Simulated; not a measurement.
**BGe (quartet): wB97M-V, B2PLYP over a scan of the distance Ge1–B2, cc-pVDZ**

Aim: run BGe (quartet) with these functionals over a scan of the distance Ge1–B2, and hold them against the top wave-function level at the same points.

Program: an electronic-structure code, Gaussian basis. Level of theory: cc-pVDZ, all electrons in the functionals, frozen cores in the correlation of double hybrids and RPA. These are calculated values, not measurements.

The runs, in order: wB97M-V, B2PLYP, at 1.610 Å; 1.780 Å; 1.977 Å; 2.225 Å; 2.379 Å; 2.777 Å; 3.117 Å; 3.661 Å; 4.291 Å; 5.214 Å; 6.771 Å (not every functional at every point).

16 further runs of the same task are left out: 1 for a known fault of the program, 11 that didn't finish, 4 set aside as unsound or not needed.

### Step 1. The system

The geometry derives from a PBE0/def2-TZVP stationary point (not a proven minimum). One bond is set to the value named and the two fragments are kept rigid. No spin-orbit coupling is included. The filled d shell of Ge may be among the frozen orbitals whatever the setting's name suggests; the logs give the count.

2 atoms, charge 0, spin multiplicity 4.

Atoms are counted from 1 here; the program's logs count them from 0.

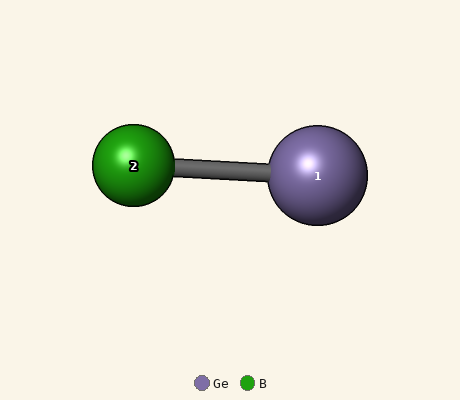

The structure; germanium purple, boron green; atoms are numbered from 1 in the order of the file.

Geometry (Å):

```xyz
2
BGe
Ge    0.00000    0.00000    0.00000
B     0.00000    0.00000    1.97740
```

No dispersion term is added; wB97M-V holds VV10 nonlocal correlation.

The geometry shown and the zero of energy belong to the point 1.977 Å. The yardstick, FCI, and other wave-function levels (R restricted, U unrestricted, valence and pair active spaces) come from earlier runs.

### Step 2. wB97M-V, 1.610 Å

File in.yaml:

```yaml
crystal:
  periodic: [false, false, false]
  atoms:
    - {symbol: Ge, position_ang: [0.000000, 0.000000, 0.000000]}
    - {symbol: B, position_ang: [0.000000, 0.000000, 1.610000]}
basis:
  gaussian: {orbitals: cc-pVDZ}
magnetization: {spin_polarized: true, initial_magnetization: 3}
hamiltonian: {xc: {name: wB97M-V}}
output: {orbitals: {seedname: orbitals}}
```

Command:

```sh
$ dft run in.yaml --threads 1 --pin off --events-out ev --progress --plain --max-ram 2393MiB
```

What it wrote, shortened:

```text
Functional definition: wB97M-V
  name "wB97M-V"
  cite "Mardirossian & Head-Gordon, J. Chem. Phys. 144, 214110 (2016) doi:10.1063/1.4952647"
  cite "Becke, J. Chem. Phys. 107, 8554 (1997) doi:10.1063/1.475007"
  cite "Vydrov & Van Voorhis, J. Chem. Phys. 133, 244103 (2010) doi:10.1063/1.3521275"
  # Of w^i u^j: cxij and so on, Table III.
[...]
  gx(w, u) = 1 - cx + cx01*u + cx10*w
  gss(w, u) = css00 + css04*u^4 + css10*w + css20*w^2 + css43*w^4*u^3
  gos(w, u) = cos00 + cos10*w + (cos20 + cos21*u)*w^2 + (cos60 + cos61*u)*w^6
[...]
      + integral(e_c_pw_mod_opposite_spin*gos(b97_w_opposite, b97_u_opposite)) + vv10(b, c)
462 factors; integrals over basis functions are off by at most 1.1e-3 eV
128 factors; integrals over basis functions are off by at most 6.5e-6 eV
[...]
mean field -57183.73846572 eV, -2101.4636280850 hartree, gradient 5.4e-5 eV, S^2 3.751387; 0 other end points of the search recorded, 0 dependent functions left out
reference -57183.73849202 eV, -2101.4636290515 hartree; 20, 17 occupied and 21, 24 virtual orbitals, 462 factors
Total energy: -57183.73849202 eV, -2101.4636290515 hartree
```

Run time: 8 s. Hardware: 1 thread of Arm Neoverse N1, shared host.

From the report: ⟨S²⟩ of the determinant 3.751 (pure quartet: 3.75).

### Step 3. wB97M-V, 1.780 Å

in.yaml, as its differences from that of step 2:

```diff
@@ -4,3 +4,3 @@
     - {symbol: Ge, position_ang: [0.000000, 0.000000, 0.000000]}
-    - {symbol: B, position_ang: [0.000000, 0.000000, 1.610000]}
+    - {symbol: B, position_ang: [0.000000, 0.000000, 1.780000]}
 basis:
```

Launched as before.

What it wrote, shortened:

```text
Functional definition: wB97M-V
  name "wB97M-V"
  cite "Mardirossian & Head-Gordon, J. Chem. Phys. 144, 214110 (2016) doi:10.1063/1.4952647"
  cite "Becke, J. Chem. Phys. 107, 8554 (1997) doi:10.1063/1.475007"
  cite "Vydrov & Van Voorhis, J. Chem. Phys. 133, 244103 (2010) doi:10.1063/1.3521275"
  # Of w^i u^j: cxij and so on, Table III.
[...]
  gx(w, u) = 1 - cx + cx01*u + cx10*w
  gss(w, u) = css00 + css04*u^4 + css10*w + css20*w^2 + css43*w^4*u^3
  gos(w, u) = cos00 + cos10*w + (cos20 + cos21*u)*w^2 + (cos60 + cos61*u)*w^6
[...]
      + integral(e_c_pw_mod_opposite_spin*gos(b97_w_opposite, b97_u_opposite)) + vv10(b, c)
462 factors; integrals over basis functions are off by at most 1.2e-3 eV
128 factors; integrals over basis functions are off by at most 7.3e-6 eV
[...]
mean field -57185.21866692 eV, -2101.5180244758 hartree, gradient 3.6e-5 eV, S^2 3.751239; 0 other end points of the search recorded, 0 dependent functions left out
reference -57185.21869342 eV, -2101.5180254496 hartree; 20, 17 occupied and 21, 24 virtual orbitals, 462 factors
Total energy: -57185.21869342 eV, -2101.5180254496 hartree
```

Run time: 8.5 s. Hardware: 1 thread of Arm Neoverse N1, shared host.

From the report: ⟨S²⟩ of the determinant 3.751 (pure quartet: 3.75).

### Step 4. wB97M-V, 1.977 Å

File in.yaml:

```yaml
crystal:
  periodic: [false, false, false]
  atoms:
    - {symbol: Ge, position_ang: [0.000000, 0.000000, 0.000000]}
    - {symbol: B, position_ang: [0.000000, 0.000000, 1.977400]}
basis:
  gaussian: {orbitals: cc-pVDZ}
magnetization: {spin_polarized: true, initial_magnetization: 3}
hamiltonian: {xc: {name: wB97M-V}}
output: {forces: true, orbitals: {seedname: orbitals}}
```

Same command.

What it wrote, shortened:

```text
Functional definition: wB97M-V
  name "wB97M-V"
  cite "Mardirossian & Head-Gordon, J. Chem. Phys. 144, 214110 (2016) doi:10.1063/1.4952647"
  cite "Becke, J. Chem. Phys. 107, 8554 (1997) doi:10.1063/1.475007"
  cite "Vydrov & Van Voorhis, J. Chem. Phys. 133, 244103 (2010) doi:10.1063/1.3521275"
  # Of w^i u^j: cxij and so on, Table III.
[...]
  gx(w, u) = 1 - cx + cx01*u + cx10*w
  gss(w, u) = css00 + css04*u^4 + css10*w + css20*w^2 + css43*w^4*u^3
  gos(w, u) = cos00 + cos10*w + (cos20 + cos21*u)*w^2 + (cos60 + cos61*u)*w^6
[...]
      + integral(e_c_pw_mod_opposite_spin*gos(b97_w_opposite, b97_u_opposite)) + vv10(b, c)
462 factors; integrals over basis functions are off by at most 9.8e-4 eV
128 factors; integrals over basis functions are off by at most 8.1e-6 eV
[...]
mean field -57185.63602948 eV, -2101.5333622671 hartree, gradient 4.3e-5 eV, S^2 3.751505; 0 other end points of the search recorded, 0 dependent functions left out
[...]
reference -57185.63605622 eV, -2101.5333632496 hartree; 20, 17 occupied and 21, 24 virtual orbitals, 462 factors
Total energy: -57185.63605622 eV, -2101.5333632496 hartree
Atom 0 at     0.000000     0.000000     0.000000 Å, force    -0.000000     0.000000    -0.040203 eV/Å
Atom 1 at     0.000000     0.000000     1.977400 Å, force     0.000000     0.000000     0.040203 eV/Å
Dipole moment:    -0.000000    -0.000000    -0.156069 e Å
```

Wall time 9 s (1 thread of Arm Neoverse N1, shared host).

From the report: ⟨S²⟩ of the determinant 3.752 (pure quartet: 3.75).

### Step 5. wB97M-V, 2.225 Å

File in.yaml:

```yaml
crystal:
  periodic: [false, false, false]
  atoms:
    - {symbol: Ge, position_ang: [0.000000, 0.000000, 0.000000]}
    - {symbol: B, position_ang: [0.000000, 0.000000, 2.225000]}
basis:
  gaussian: {orbitals: cc-pVDZ}
magnetization: {spin_polarized: true, initial_magnetization: 3}
hamiltonian: {xc: {name: wB97M-V}}
output: {orbitals: {seedname: orbitals}}
```

Launched as before.

What it wrote, shortened:

```text
Functional definition: wB97M-V
  name "wB97M-V"
  cite "Mardirossian & Head-Gordon, J. Chem. Phys. 144, 214110 (2016) doi:10.1063/1.4952647"
  cite "Becke, J. Chem. Phys. 107, 8554 (1997) doi:10.1063/1.475007"
  cite "Vydrov & Van Voorhis, J. Chem. Phys. 133, 244103 (2010) doi:10.1063/1.3521275"
  # Of w^i u^j: cxij and so on, Table III.
[...]
  gx(w, u) = 1 - cx + cx01*u + cx10*w
  gss(w, u) = css00 + css04*u^4 + css10*w + css20*w^2 + css43*w^4*u^3
  gos(w, u) = cos00 + cos10*w + (cos20 + cos21*u)*w^2 + (cos60 + cos61*u)*w^6
[...]
      + integral(e_c_pw_mod_opposite_spin*gos(b97_w_opposite, b97_u_opposite)) + vv10(b, c)
462 factors; integrals over basis functions are off by at most 7.8e-4 eV
128 factors; integrals over basis functions are off by at most 9.0e-6 eV
[...]
mean field -57185.32749919 eV, -2101.5220239882 hartree, gradient 8.8e-5 eV, S^2 3.752922; 1 other end points of the search recorded, 0 dependent functions left out
reference -57185.32752627 eV, -2101.5220249833 hartree; 20, 17 occupied and 21, 24 virtual orbitals, 462 factors
Total energy: -57185.32752627 eV, -2101.5220249833 hartree
```

Run time: 10 s. Hardware: 1 thread of Arm Neoverse N1, shared host.

From the report: ⟨S²⟩ of the determinant 3.753 (pure quartet: 3.75).

From 1.977 Å: +0.309 eV.

### Step 6. wB97M-V, 2.379 Å

File in.yaml:

```yaml
crystal:
  periodic: [false, false, false]
  atoms:
    - {symbol: Ge, position_ang: [0.000000, 0.000000, 0.000000]}
    - {symbol: B, position_ang: [0.000000, 0.000000, 2.379000]}
basis:
  gaussian: {orbitals: cc-pVDZ}
magnetization: {spin_polarized: true, initial_magnetization: 3}
hamiltonian: {xc: {name: wB97M-V}}
output: {forces: true, orbitals: {seedname: orbitals}}
```

Launched as before.

What it wrote, shortened:

```text
Functional definition: wB97M-V
  name "wB97M-V"
  cite "Mardirossian & Head-Gordon, J. Chem. Phys. 144, 214110 (2016) doi:10.1063/1.4952647"
  cite "Becke, J. Chem. Phys. 107, 8554 (1997) doi:10.1063/1.475007"
  cite "Vydrov & Van Voorhis, J. Chem. Phys. 133, 244103 (2010) doi:10.1063/1.3521275"
  # Of w^i u^j: cxij and so on, Table III.
[...]
  gx(w, u) = 1 - cx + cx01*u + cx10*w
  gss(w, u) = css00 + css04*u^4 + css10*w + css20*w^2 + css43*w^4*u^3
  gos(w, u) = cos00 + cos10*w + (cos20 + cos21*u)*w^2 + (cos60 + cos61*u)*w^6
[...]
      + integral(e_c_pw_mod_opposite_spin*gos(b97_w_opposite, b97_u_opposite)) + vv10(b, c)
462 factors; integrals over basis functions are off by at most 1.1e-3 eV
128 factors; integrals over basis functions are off by at most 9.5e-6 eV
[...]
mean field -57184.98070459 eV, -2101.5092795216 hartree, gradient 1.2e-5 eV, S^2 3.753936; 1 other end points of the search recorded, 0 dependent functions left out
[...]
reference -57184.98073196 eV, -2101.5092805274 hartree; 20, 17 occupied and 21, 24 virtual orbitals, 462 factors
Total energy: -57184.98073196 eV, -2101.5092805274 hartree
Atom 0 at     0.000000     0.000000     0.000000 Å, force    -0.000000     0.000000     2.374940 eV/Å
Atom 1 at     0.000000     0.000000     2.379000 Å, force    -0.000000    -0.000000    -2.374940 eV/Å
Dipole moment:    -0.000000     0.000000    -0.110136 e Å
```

Run time: 11 s. Hardware: 1 thread of Arm Neoverse N1, shared host.

From the report: ⟨S²⟩ of the determinant 3.754 (pure quartet: 3.75).

From 1.977 Å: +0.655 eV.

### Step 7. wB97M-V, 2.777 Å

File in.yaml:

```yaml
crystal:
  periodic: [false, false, false]
  atoms:
    - {symbol: Ge, position_ang: [0.000000, 0.000000, 0.000000]}
    - {symbol: B, position_ang: [0.000000, 0.000000, 2.777000]}
basis:
  gaussian: {orbitals: cc-pVDZ}
magnetization: {spin_polarized: true, initial_magnetization: 3}
hamiltonian: {xc: {name: wB97M-V}}
output: {orbitals: {seedname: orbitals}}
```

Launched as before.

What it wrote, shortened:

```text
Functional definition: wB97M-V
  name "wB97M-V"
  cite "Mardirossian & Head-Gordon, J. Chem. Phys. 144, 214110 (2016) doi:10.1063/1.4952647"
  cite "Becke, J. Chem. Phys. 107, 8554 (1997) doi:10.1063/1.475007"
  cite "Vydrov & Van Voorhis, J. Chem. Phys. 133, 244103 (2010) doi:10.1063/1.3521275"
  # Of w^i u^j: cxij and so on, Table III.
[...]
  gx(w, u) = 1 - cx + cx01*u + cx10*w
  gss(w, u) = css00 + css04*u^4 + css10*w + css20*w^2 + css43*w^4*u^3
  gos(w, u) = cos00 + cos10*w + (cos20 + cos21*u)*w^2 + (cos60 + cos61*u)*w^6
[...]
      + integral(e_c_pw_mod_opposite_spin*gos(b97_w_opposite, b97_u_opposite)) + vv10(b, c)
462 factors; integrals over basis functions are off by at most 1.1e-3 eV
128 factors; integrals over basis functions are off by at most 1.1e-5 eV
[...]
mean field -57184.05236532 eV, -2101.4751636826 hartree, gradient 2.9e-5 eV, S^2 3.754635; 2 other end points of the search recorded, 0 dependent functions left out
reference -57184.05239373 eV, -2101.4751647268 hartree; 20, 17 occupied and 21, 24 virtual orbitals, 462 factors
Total energy: -57184.05239373 eV, -2101.4751647268 hartree
```

Run time: 11 s. Hardware: 1 thread of Arm Neoverse N1, shared host.

From the report: ⟨S²⟩ of the determinant 3.755 (pure quartet: 3.75).

From 1.977 Å: +1.584 eV.

### Step 8. wB97M-V, 3.117 Å

File in.yaml:

```yaml
crystal:
  periodic: [false, false, false]
  atoms:
    - {symbol: Ge, position_ang: [0.000000, 0.000000, 0.000000]}
    - {symbol: B, position_ang: [0.000000, 0.000000, 3.117000]}
basis:
  gaussian: {orbitals: cc-pVDZ}
magnetization: {spin_polarized: true, initial_magnetization: 3}
hamiltonian: {xc: {name: wB97M-V}}
output: {forces: true, orbitals: {seedname: orbitals}}
```

The command is unchanged.

What it wrote, shortened:

```text
Functional definition: wB97M-V
  name "wB97M-V"
  cite "Mardirossian & Head-Gordon, J. Chem. Phys. 144, 214110 (2016) doi:10.1063/1.4952647"
  cite "Becke, J. Chem. Phys. 107, 8554 (1997) doi:10.1063/1.475007"
  cite "Vydrov & Van Voorhis, J. Chem. Phys. 133, 244103 (2010) doi:10.1063/1.3521275"
  # Of w^i u^j: cxij and so on, Table III.
[...]
  gx(w, u) = 1 - cx + cx01*u + cx10*w
  gss(w, u) = css00 + css04*u^4 + css10*w + css20*w^2 + css43*w^4*u^3
  gos(w, u) = cos00 + cos10*w + (cos20 + cos21*u)*w^2 + (cos60 + cos61*u)*w^6
[...]
      + integral(e_c_pw_mod_opposite_spin*gos(b97_w_opposite, b97_u_opposite)) + vv10(b, c)
462 factors; integrals over basis functions are off by at most 8.7e-4 eV
128 factors; integrals over basis functions are off by at most 1.3e-5 eV
[...]
mean field -57183.44972294 eV, -2101.4530169838 hartree, gradient 2.1e-5 eV, S^2 3.753778; 2 other end points of the search recorded, 0 dependent functions left out
[...]
reference -57183.44975247 eV, -2101.4530180688 hartree; 20, 17 occupied and 21, 24 virtual orbitals, 462 factors
Total energy: -57183.44975247 eV, -2101.4530180688 hartree
Atom 0 at     0.000000     0.000000     0.000000 Å, force    -0.000000     0.000000     1.351076 eV/Å
Atom 1 at     0.000000     0.000000     3.117000 Å, force    -0.000000     0.000000    -1.351076 eV/Å
Dipole moment:    -0.000000     0.000000     0.261214 e Å
```

Run time: 15 s. Hardware: 1 thread of Arm Neoverse N1, shared host.

From the report: ⟨S²⟩ of the determinant 3.754 (pure quartet: 3.75).

From 1.977 Å: +2.186 eV.

### Step 9. wB97M-V, 3.661 Å

File in.yaml:

```yaml
crystal:
  periodic: [false, false, false]
  atoms:
    - {symbol: Ge, position_ang: [0.000000, 0.000000, 0.000000]}
    - {symbol: B, position_ang: [0.000000, 0.000000, 3.661000]}
basis:
  gaussian: {orbitals: cc-pVDZ}
magnetization: {spin_polarized: true, initial_magnetization: 3}
hamiltonian: {xc: {name: wB97M-V}}
output: {orbitals: {seedname: orbitals}}
```

The command is unchanged.

What it wrote, shortened:

```text
Functional definition: wB97M-V
  name "wB97M-V"
  cite "Mardirossian & Head-Gordon, J. Chem. Phys. 144, 214110 (2016) doi:10.1063/1.4952647"
  cite "Becke, J. Chem. Phys. 107, 8554 (1997) doi:10.1063/1.475007"
  cite "Vydrov & Van Voorhis, J. Chem. Phys. 133, 244103 (2010) doi:10.1063/1.3521275"
  # Of w^i u^j: cxij and so on, Table III.
[...]
  gx(w, u) = 1 - cx + cx01*u + cx10*w
  gss(w, u) = css00 + css04*u^4 + css10*w + css20*w^2 + css43*w^4*u^3
  gos(w, u) = cos00 + cos10*w + (cos20 + cos21*u)*w^2 + (cos60 + cos61*u)*w^6
[...]
      + integral(e_c_pw_mod_opposite_spin*gos(b97_w_opposite, b97_u_opposite)) + vv10(b, c)
462 factors; integrals over basis functions are off by at most 3.6e-4 eV
128 factors; integrals over basis functions are off by at most 1.2e-5 eV
[...]
mean field -57182.99558862 eV, -2101.4363278551 hartree, gradient 5.5e-6 eV, S^2 3.752984; 2 other end points of the search recorded, 0 dependent functions left out
reference -57182.99561971 eV, -2101.4363289978 hartree; 20, 17 occupied and 21, 24 virtual orbitals, 462 factors
Total energy: -57182.99561971 eV, -2101.4363289978 hartree
```

It took 15 s on 1 thread of Arm Neoverse N1, shared host.

From the report: ⟨S²⟩ of the determinant 3.753 (pure quartet: 3.75).

From 1.977 Å: +2.640 eV.

### Step 10. wB97M-V, 4.291 Å

File in.yaml:

```yaml
crystal:
  periodic: [false, false, false]
  atoms:
    - {symbol: Ge, position_ang: [0.000000, 0.000000, 0.000000]}
    - {symbol: B, position_ang: [0.000000, 0.000000, 4.291000]}
basis:
  gaussian: {orbitals: cc-pVDZ}
magnetization: {spin_polarized: true, initial_magnetization: 3}
hamiltonian: {xc: {name: wB97M-V}}
output: {forces: true, orbitals: {seedname: orbitals}}
```

Launched as before.

What it wrote, shortened:

```text
Functional definition: wB97M-V
  name "wB97M-V"
  cite "Mardirossian & Head-Gordon, J. Chem. Phys. 144, 214110 (2016) doi:10.1063/1.4952647"
  cite "Becke, J. Chem. Phys. 107, 8554 (1997) doi:10.1063/1.475007"
  cite "Vydrov & Van Voorhis, J. Chem. Phys. 133, 244103 (2010) doi:10.1063/1.3521275"
  # Of w^i u^j: cxij and so on, Table III.
[...]
  gx(w, u) = 1 - cx + cx01*u + cx10*w
  gss(w, u) = css00 + css04*u^4 + css10*w + css20*w^2 + css43*w^4*u^3
  gos(w, u) = cos00 + cos10*w + (cos20 + cos21*u)*w^2 + (cos60 + cos61*u)*w^6
[...]
      + integral(e_c_pw_mod_opposite_spin*gos(b97_w_opposite, b97_u_opposite)) + vv10(b, c)
462 factors; integrals over basis functions are off by at most 2.3e-4 eV
128 factors; integrals over basis functions are off by at most 1.2e-5 eV
[...]
mean field -57182.81293370 eV, -2101.4296154109 hartree, gradient 3.4e-6 eV, S^2 3.752867; 2 other end points of the search recorded, 0 dependent functions left out
[...]
reference -57182.81296740 eV, -2101.4296166493 hartree; 20, 17 occupied and 21, 24 virtual orbitals, 462 factors
Total energy: -57182.81296740 eV, -2101.4296166493 hartree
Atom 0 at     0.000000     0.000000     0.000000 Å, force    -0.000000    -0.000000     0.157927 eV/Å
Atom 1 at     0.000000     0.000000     4.291000 Å, force    -0.000000    -0.000000    -0.157927 eV/Å
Dipole moment:     0.000000    -0.000000     0.132180 e Å
```

Run time: 17 s. Hardware: 1 thread of Arm Neoverse N1, shared host.

From the report: ⟨S²⟩ of the determinant 3.753 (pure quartet: 3.75).

From 1.977 Å: +2.823 eV.

### Step 11. wB97M-V, 5.214 Å

in.yaml, as its differences from that of step 10:

```diff
@@ -4,3 +4,3 @@
     - {symbol: Ge, position_ang: [0.000000, 0.000000, 0.000000]}
-    - {symbol: B, position_ang: [0.000000, 0.000000, 4.291000]}
+    - {symbol: B, position_ang: [0.000000, 0.000000, 5.214000]}
 basis:
```

Launched as before.

What it wrote, shortened:

```text
Functional definition: wB97M-V
  name "wB97M-V"
  cite "Mardirossian & Head-Gordon, J. Chem. Phys. 144, 214110 (2016) doi:10.1063/1.4952647"
  cite "Becke, J. Chem. Phys. 107, 8554 (1997) doi:10.1063/1.475007"
  cite "Vydrov & Van Voorhis, J. Chem. Phys. 133, 244103 (2010) doi:10.1063/1.3521275"
  # Of w^i u^j: cxij and so on, Table III.
[...]
  gx(w, u) = 1 - cx + cx01*u + cx10*w
  gss(w, u) = css00 + css04*u^4 + css10*w + css20*w^2 + css43*w^4*u^3
  gos(w, u) = cos00 + cos10*w + (cos20 + cos21*u)*w^2 + (cos60 + cos61*u)*w^6
[...]
      + integral(e_c_pw_mod_opposite_spin*gos(b97_w_opposite, b97_u_opposite)) + vv10(b, c)
462 factors; integrals over basis functions are off by at most 3.6e-4 eV
128 factors; integrals over basis functions are off by at most 1.3e-5 eV
[...]
mean field -57182.73958525 eV, -2101.4269199050 hartree, gradient 7.1e-10 eV, S^2 3.752860; 2 other end points of the search recorded, 0 dependent functions left out
[...]
reference -57182.73962109 eV, -2101.4269212222 hartree; 20, 17 occupied and 21, 24 virtual orbitals, 462 factors
Total energy: -57182.73962109 eV, -2101.4269212222 hartree
Atom 0 at     0.000000     0.000000     0.000000 Å, force    -0.000000     0.000000     0.035809 eV/Å
Atom 1 at     0.000000     0.000000     5.214000 Å, force    -0.000000    -0.000000    -0.035809 eV/Å
Dipole moment:     0.000000     0.000000     0.036598 e Å
```

Run time: 38 s. Hardware: 1 thread of Arm Neoverse N1, shared host.

From the report: ⟨S²⟩ of the determinant 3.753 (pure quartet: 3.75).

From 1.977 Å: +2.896 eV.

### Step 12. B2PLYP, 1.610 Å

File in.yaml:

```yaml
crystal:
  periodic: [false, false, false]
  atoms:
    - {symbol: Ge, position_ang: [0.000000, 0.000000, 0.000000]}
    - {symbol: B, position_ang: [0.000000, 0.000000, 1.610000]}
basis:
  gaussian: {orbitals: cc-pVDZ}
magnetization: {spin_polarized: true, initial_magnetization: 3}
hamiltonian: {xc: {name: B2PLYP}}
correlation: {electrons: outside_noble_gas}
```

The command is unchanged.

What it wrote, shortened:

```text
Functional definition: B2PLYP
  name "B2PLYP"
  cite "Grimme, J. Chem. Phys. 124, 034108 (2006) doi:10.1063/1.2148954"
  cite "Becke, Phys. Rev. A 38, 3098 (1988) doi:10.1103/PhysRevA.38.3098"
  cite "Lee, Yang & Parr, Phys. Rev. B 37, 785 (1988) doi:10.1103/PhysRevB.37.785"
[...]
462 factors; integrals over basis functions are off by at most 1.1e-3 eV
[...]
mean field -57173.92456549 eV, -2101.1029739038 hartree, gradient 4.6e-6 eV, S^2 3.752666; 2 other end points of the search recorded, 0 dependent functions left out
15 core orbitals not correlated: weight in the atoms' cores, before any rotation towards them, 0.996 or more for the frozen orbitals, at most 0.002 for the correlated occupied ones
reference -57173.92466332 eV, -2101.1029774989 hartree; 5, 2 occupied and 21, 24 virtual orbitals, 462 factors
second order -3.46432701 eV of doubles, -0.00000000 eV of singles
Total energy: -57174.86003161 eV, -2101.1373516496 hartree
```

It took 2.9 s on 1 thread of Arm Neoverse N1, shared host.

From the report: ⟨S²⟩ of the determinant 3.753 (pure quartet: 3.75).

(Part 1 of 2 ends here.)
